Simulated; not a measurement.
# Li_i (8-fold void) in Li2O (Fm-3m), charge −1, part 2 of 2

How does the lattice of Li2O (Fm-3m) respond to Li_i (8-fold void) at charge −1, and which states lie at the filling edge? The model is a cell of 81 host atoms with 1 Li put in.

Plane-wave PAW DFT, PBEsol; relaxation and single points of a defect supercell at fixed charge in a uniform background.

So far: The starting structure; Geometry, PBEsol.

**2. Geometry, PBEsol (continued)**

Level of this step: plane-wave PAW DFT, PBEsol; relaxation of all atoms of a defect supercell at fixed charge in a uniform background; PAW set soft_1.

Step by step:

```csv
step,energy less that of the first step (eV),largest force component (eV/Å)
1,0.0000,1.9318
2,-1.6018,1.0099
3,-2.0950,0.3612
4,-2.2360,0.1766
5,-2.2658,0.1513
6,-2.2631,0.1641
7,-2.2885,0.0159
8,-2.2891,0.0105
9,-2.2902,0.0178
10,-2.2905,0.0695
11,-2.2935,0.0334
12,-2.2979,0.0413
13,-2.3021,0.0437
14,-2.2830,0.1481
15,-2.3053,0.0361
16,-2.3066,0.0098
17,-2.3066,0.0098
```

Relaxation steps 6, 14 were tried and not accepted.

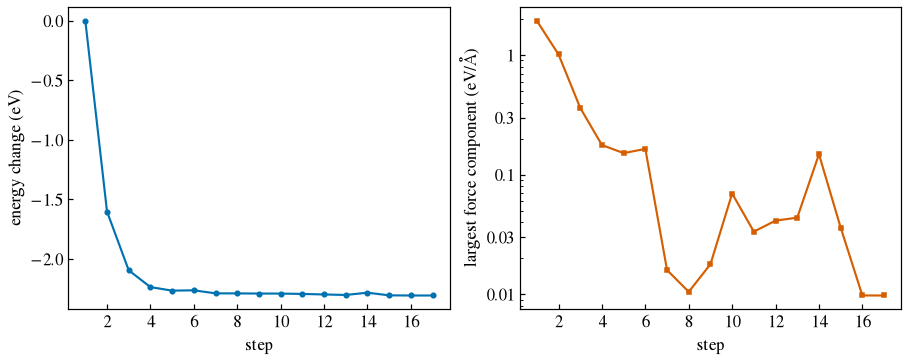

Energy and largest force along the relaxation.

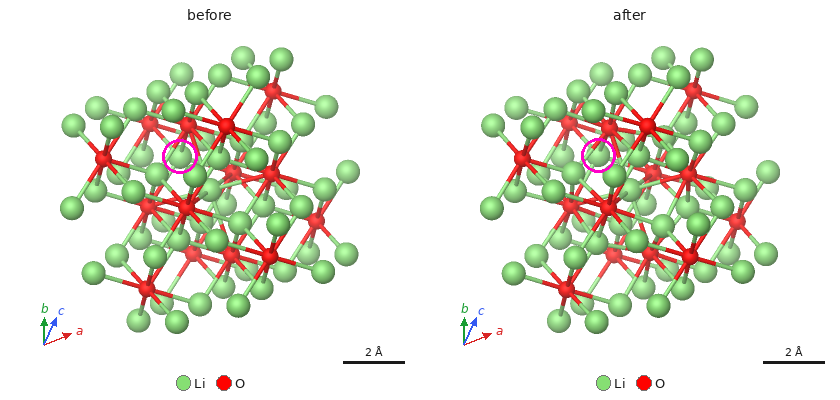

Before and after: the atoms that start within 5 Å of the centre. Li8, which moves most, is ringed if it is among them.

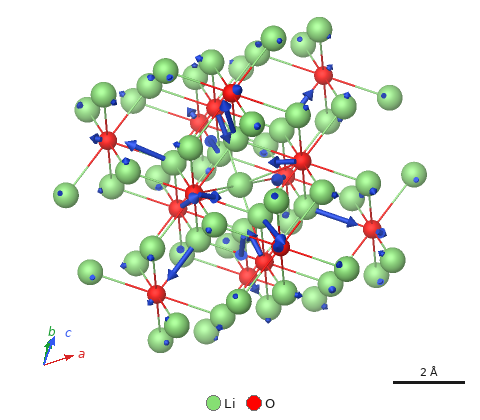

Displacements in the relaxation from the typed sites near the centre, exaggerated, the mean shift taken out; the longest in the cell stands for 0.15 Å.

The atoms that moved most (Å, from the sites as typed, ahead of the random displacement, the mean shift of all atoms taken out):

```csv
atom,dx,dy,dz,length
Li8,0.062,-0.091,0.104,0.151
Li79,0.090,-0.061,-0.104,0.150
Li22,-0.062,-0.103,0.089,0.150
Li20,0.102,0.061,-0.090,0.149
Li53,-0.090,0.103,0.059,0.149
Li16,-0.102,0.090,-0.060,0.149
Li25,0.081,0.082,0.080,0.140
Li26,-0.082,-0.080,-0.080,0.140
```

The largest force component ends at 0.0098 eV/Å, within the tolerance of 0.02 eV/Å. The energy fell by 2.31 eV, counted from the randomly displaced start.

Neighbours of Li82 at the end:

```csv
atom,distance (Å)
Li25,2.121
Li26,2.123
Li8,2.125
Li79,2.126
Li22,2.129
Li20,2.129
Li53,2.132
Li16,2.134
O3,2.184
O9,2.185
O36,2.188
O21,2.192
```

**3. Single point**

Defect states can disperse in a cell of this size, so the energy is taken again at a 2×2×2 shifted mesh, on the relaxed structure. This run also reports how far each state near the gap is spread.

The sampling is now a 2×2×2 shifted mesh.

qm1.point/input.yaml reads:

```yaml
crystal:
  checkpoint: "../qm1.relax_smeared.run"
  host: checkpoint
total_charge: -1
basis:
  ecutwfc: 420
  xc_grid: 2
hamiltonian:
  xc: pbesol
  pseudopotentials: { kind: paw, paw: { folder: soft_1 }, xc_functional: pbe }
kpoints:
  mp_grid: { grid: [2, 2, 2], shift: [0.5, 0.5, 0.5] }
scf:
  occupations: { method: fermi_dirac, width: 0.01 }
  max_iter: 60
output:
  forces: true
  eigenvalues: true
  charged_corrections:
    epsilon: 2.94
    static_epsilon: 7.44
    defect_position: [0.166667, 0.833333, 0.833333]
  eigenstates: { localisation: true }
  populations: true
  band_densities: [{ bands: [v1, v1] }, { bands: [c1, c1] }]
  write_density: true
  write_potential: true
  volumetric_format: npy
checkpoint:
  read: "../qm1.relax_smeared.run"
  write: "../qm1.point.run"
  compress: false
  write_wavefunctions: false
  write_every: 100000
```

On the command line:

```bash
$ dft run input.yaml --threads 4 --pin off --max-ram 7536MiB --backend cpu --events-out ev --progress --plain --runs-dir out
```

Numbers of over 12 decimals in the logs are rounded to 6 here.

What it wrote:

```text
[...]
crystal.checkpoint: the structure is that of <dir>, a `relax` run, at its step 17: its result, under pbesol at a charge of -1 e; 82 atoms read, 0 with a starting moment; crystal.structure_sha256 for this input is
[...]
Crystal: 82 atoms, lattice volume = 647.690 Å³
Basis set: ecut = 420 eV, 12627 PW (Γ), exchange–correlation on 144×144×144 points (8 copies of the dense FFT grid, shifted against one another)
Bands: 246, of which v1, the nominal top of the filled ones, is band 164 counted from 1 (163 counted from 0)
Symmetry: 1 space group operations
[...]
k-points: 4 of 8 (time reversal used)
[...]
SCF iter   7: F=-26378.102241 eV  HF=-26378.102241 eV  |F-HF|=3.25e-9  |Δ(HF+E_count)|=   1.91e-8  Δρ=8.72e-7  dr2=5.78e-9  ethr=3.05e-11  ⟨swp⟩=6.0  Hψ=3779  notcnv=0
SCF 1 converged in 7 iterations: F = -26378.102241 eV  dr2 = 5.78e-9
[...]
SCF converged after 7 iterations
Free energy (F): -26378.102241 eV
[...]
Internal energy: -26378.102220 eV  (E = F + TS)
E sigma→0 (E₀):  -26378.102231 eV
Entropy (-TS):   -0.000020 eV (-0.000 meV/atom)
Fermi energy:    8.368643 eV
[...]
--- Forces (eV/Å), atoms counted from 1 ---
  atom   1  Li    -0.06053170    -0.06228879     0.11396870
  atom   2  Li     0.02936324     0.04633998    -0.05438245
  [... 5 atoms left out ...]
  atom   8  Li     0.10971602     0.02214093    -0.08361660
  [... 7 atoms left out ...]
  atom  16  Li     0.08797512    -0.02372227    -0.11382159
  [... 3 atoms left out ...]
  atom  20  Li    -0.08428840     0.11130495     0.01403596
  [... 1 atom left out ...]
  atom  22  Li    -0.10990399     0.08571816    -0.01470443
  [... 2 atoms left out ...]
  atom  25  Li     0.01168622     0.00805647     0.01806639
  atom  26  Li    -0.00931926    -0.01013428    -0.01684331
  [... 26 atoms left out ...]
  atom  53  Li     0.01921189    -0.08667818     0.11392245
  atom  54  O      0.00023317     0.15269726    -0.05477079
  [... 24 atoms left out ...]
  atom  79  Li    -0.01683809    -0.11538841     0.08240549
  [... 2 atoms left out ...]
  atom  82  Li    -0.00895319     0.00679588    -0.00195034
  max |Σ_I F_I| component: 2.06e-7 eV/Å
--- Charged-cell corrections in eV (Makov–Payne, q = -1.000 e, ε = 2.940 of the electrons, 7.440 with the ions) ---
[...]
E_corr1          = +0.817507  (monopole, q²α_M/2εL)
  F Makov-Payne    = n/a  (the rows are of the electrons' constant alone; dft place-levels tells what screens the charge)
[...]
--- Band table (eV) ---
[...]
[... further k-points left out ...]
--- Löwdin populations: 82 sites ---
  site symbol       q [e]
     0     Li      2.2908
     1     Li      2.2904
  [... 5 atoms left out ...]
     7     Li      2.2974
  [... 7 atoms left out ...]
    15     Li      2.2972
  [... 3 atoms left out ...]
    19     Li      2.2973
  [... 1 atom left out ...]
    21     Li      2.2974
  [... 2 atoms left out ...]
    24     Li      2.2873
    25     Li      2.2873
  [... 26 atoms left out ...]
    52     Li      2.2973
    53      O      7.2577
  [... 24 atoms left out ...]
    78     Li      2.2972
  [... 2 atoms left out ...]
    81     Li      2.3311
  spilling = 0.017486 (of n_electrons = 328.000000)
--- Band densities, each state counted as filled ---
  window                                       electrons  max residual (eV)  cut levels
  bands: [v1, v1]                               2.000000            6.8e-10           0
  bands: [c1, c1]                               2.000000             2.9e-4           0
```

It took 60 s on 4 threads of Arm Neoverse V2, shared host; peak memory 3.1 GiB; 3.8 min of CPU time.

The column dr2 measures how far the density is from self-consistency, as an energy; F and HF (Harris–Foulkes) agree once it is small.

Under PBEsol at a 2×2×2 shifted mesh the largest force component on this structure is 0.19 eV/Å, so it isn't at rest in these settings.

From eigenstates.tsv, first k-point; energies on the run's zero. The participation number counts the atoms that a state is spread over, of 82; bands count from 0.

```csv
spin,band,energy (eV),occupation,participation,largest share on,share
both,158,2.713,2.00,35.2,O60,0.04
both,159,2.714,2.00,35.3,O15,0.04
both,160,2.719,2.00,29.8,O69,0.07
both,161,2.927,2.00,31.8,O69,0.05
both,162,2.927,2.00,31.9,O69,0.05
both,163,8.284,2.00,72.2,Li43,0.02
both,164,8.453,0.00,77.6,Li73,0.02
both,165,8.525,0.00,75.4,Li11,0.02
both,166,8.659,0.00,73.6,Li29,0.02
both,167,8.804,0.00,62.7,Li14,0.02
both,168,9.081,0.00,78.1,Li61,0.02
```

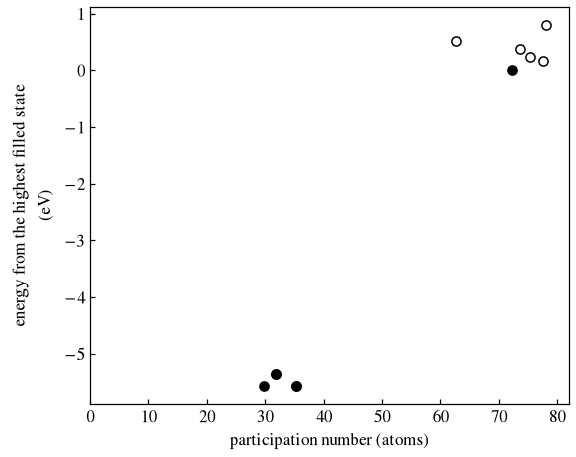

States next to the filling edge at the first k-point: energy against spread. Filled marks are occupied, open marks empty.

Under PBEsol at the first k-point of a 2×2×2 shifted mesh, the highest filled state is spread over 72 of 82 atoms, and the lowest empty one, 0.17 eV above it, is spread over 78 of 82 atoms.

Valence electrons by atom (Löwdin), nearest atoms first, with the excess over far atoms of the same element, which can also hold differences between inequivalent host sites (the log counts sites from 0):

```csv
atom,distance from the centre (Å),electrons,excess
Li82,0.01,2.331,0.043
Li26,2.12,2.287,-0.001
Li22,2.12,2.297,0.009
Li16,2.13,2.297,0.009
Li53,2.13,2.297,0.009
Li25,2.13,2.287,-0.001
Li79,2.13,2.297,0.009
Li8,2.13,2.297,0.009
```

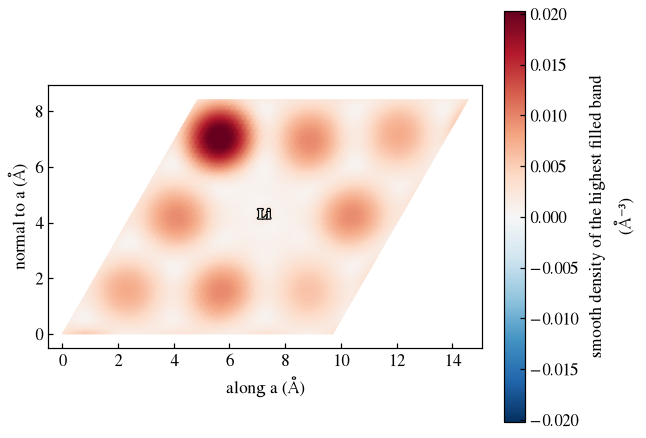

Smooth density of the highest filled band in the ac plane at fractional y = 0.833, through the centre, with atoms of Li within 0.45 Å of it.

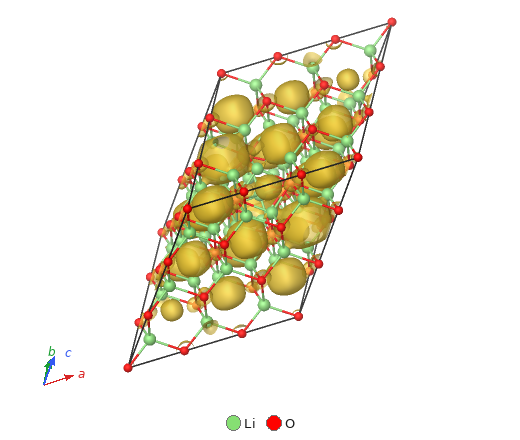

Surface of smooth density of the highest filled band = 0.0044 Å⁻³, which holds about 50 % of the integral of its size.

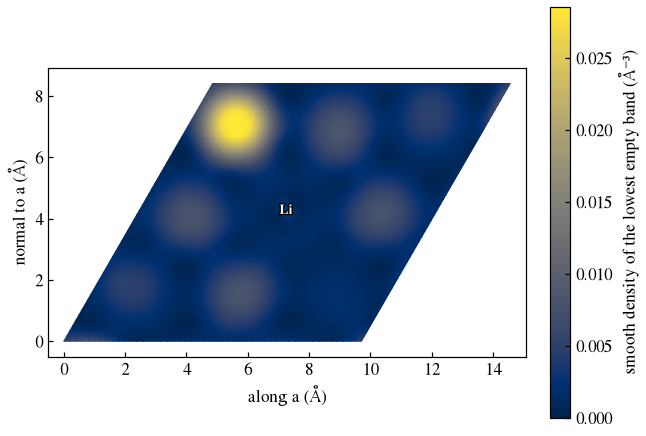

Smooth density of the lowest empty band in the ac plane at fractional y = 0.833, through the centre, with atoms of Li within 0.45 Å of it.

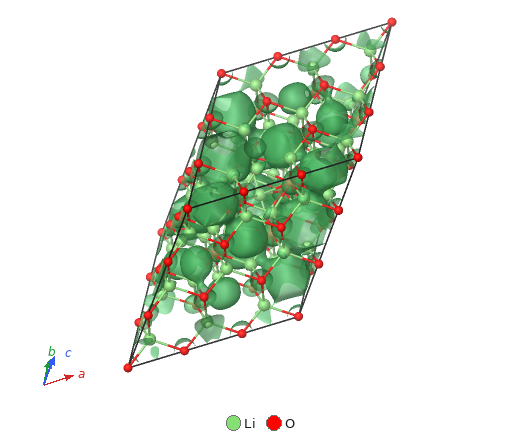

Surface of smooth density of the lowest empty band = 0.0031 Å⁻³, which holds about 70 % of the integral of its size.

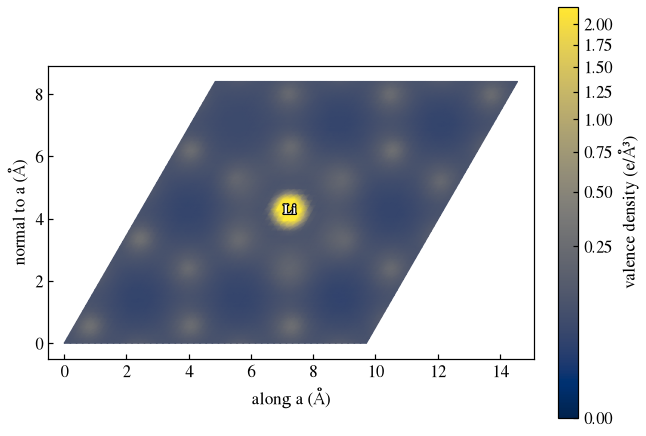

Valence density in the ac plane at fractional y = 0.833, through the centre, with atoms of Li within 0.45 Å of it. It is the smooth field of the valence electrons, not physical close to the nuclei. The colour scale is stretched toward low values.

From the caveats of place-levels on the PBEsol run of this state at a 2×2×2 shifted mesh, each cut to its opening words:

- charge −1: it parts from the run at its places by a charge that spreads by about 3.8 Å along one vector (1.4 Å or more is wide), by its potential at epsilon 2.94, taken [...]
- charge −1: a band-filling correction moves a carrier to the host's band edge, which changes its energy by -0.361 eV
- charge −1: its alignment with the host at atomic sites is doubtful: the mean over the far sites moves by -0.1116 eV from their farther parts to their nearer, more than [...]
- charge −1: the host's ions (past the first shell or, of a walk that freed a part, those that it held) aren't shown at rest: they stand up to 0.047 Å off their sites, 1.40 [...]
- charge −1: its displacements don't fall off away from the defect: farther atoms stand 0.019 Å off the host's places

**4. What came out**

| Item | Value |
| --- | --- |
| charge | −1 |
| total moment | none, the run has no spin polarisation |
| energy gained in the first finished relaxation of this state as set up | 2.31 eV, from the start as set up |
| largest displacement from the places given at the start | 0.15 Å |
| neighbours of Li82 | Li 2.12, Li 2.12, Li 2.13, Li 2.13, Li 2.13, Li 2.13, Li 2.13, Li 2.13, O 2.18, O 2.19, O 2.19 Å |
| highest filled state at the first k-point | spread over 72 of 82 atoms |
| lowest empty state at the first k-point | 0.17 eV above it, spread over 78 of 82 atoms |

In words: At charge −1 the cell relaxes by 2.31 eV from its start (a figure that depends in part on that start) in its first finished relaxation; after the last one (PBEsol) atoms stand up to 0.15 Å from the places given at the start; at the first k-point the highest filled state is spread over 72 of 82 atoms and the lowest empty one lies 0.17 eV above it. place-levels (PBEsol) holds charge −1 at 0 μB (lowest) and 2 μB (0.20 eV over the lowest), and puts (0/−1) at 5.06 eV (with band filling) above the valence top, with a gap of 4.88 eV. The energy fell by 2.307 eV from the randomly displaced start; against the sites as typed, Li8 ends farthest off, by 0.15 Å, once the mean shift is taken out. Against a neutral run at the same places, place-levels reads the difference in charge as wide (3.83 Å where it is widest against the cell, wide from 1.37 Å); the carrier so read can be that of either run. Under PBEsol at a 2×2×2 shifted mesh, the place-levels run that reads this state adds a band-filling term of -0.36 eV, which it does where it finds carriers beyond a band edge of the host. Fixed occupations did not converge here, and a width of 0.01 eV did. Keep in mind: PBEsol makes the gap too small and tends to spread out bound carriers; force components of up to 0.19 eV/Å remain in a run at the final settings.

[Logs are printed without paths, hosts, clocks, repeated set-up lines and the standing remarks that a program may print on its own settings, such as how far it seeks lower states.]

[Hosts, paths, dates, database ids (printed as entryN), source tags and the programs' standing remarks are cut or masked in the printed files.]

[A defect's name tells the site on which it was built; relaxed atoms can leave that site.]

[For some hosts the program warned that the k-mesh of the response run may be too coarse for force constants and the static dielectric constant; such warnings are not shown here.]
